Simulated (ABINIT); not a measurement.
# Electron bands of MgO

MgO (space group P6₃mc, No. 186), a = 3.308 Å and c = 4.983 Å. The bands below were computed with LDA in ABINIT (a plane-wave cutoff of 1034 eV). Dots are the computed points. Zero is the top of the valence band.

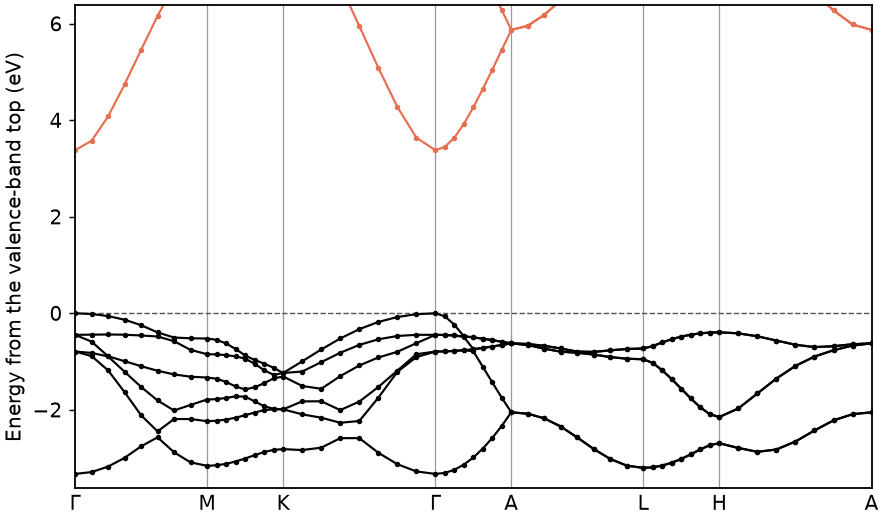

Both band edges lie at Γ on this path. The gap is 3.38 eV and direct on this path, to within 0.01 eV. The top valence bands (6 of them) reach down to −3.3 eV. LDA as a rule gives too small a gap, so the measured one is probably larger. MgO normally takes another structure (Fm3̄m).

Wall times in the study that this comes from, which may hold more runs than are used here (ABINIT, LDA, MgO, 4 atoms, cutoff 38 Ha), all on 4 MPI ranks of Arm Neoverse V1, shared host:

| run | k-mesh | wall time |
| --- | --- | --- |
| SCF | 6×6×4 | 19 s |
| bands | – | 22 s |

Each time is that of one step. Some steps read the files of earlier runs, which need not all be listed here.
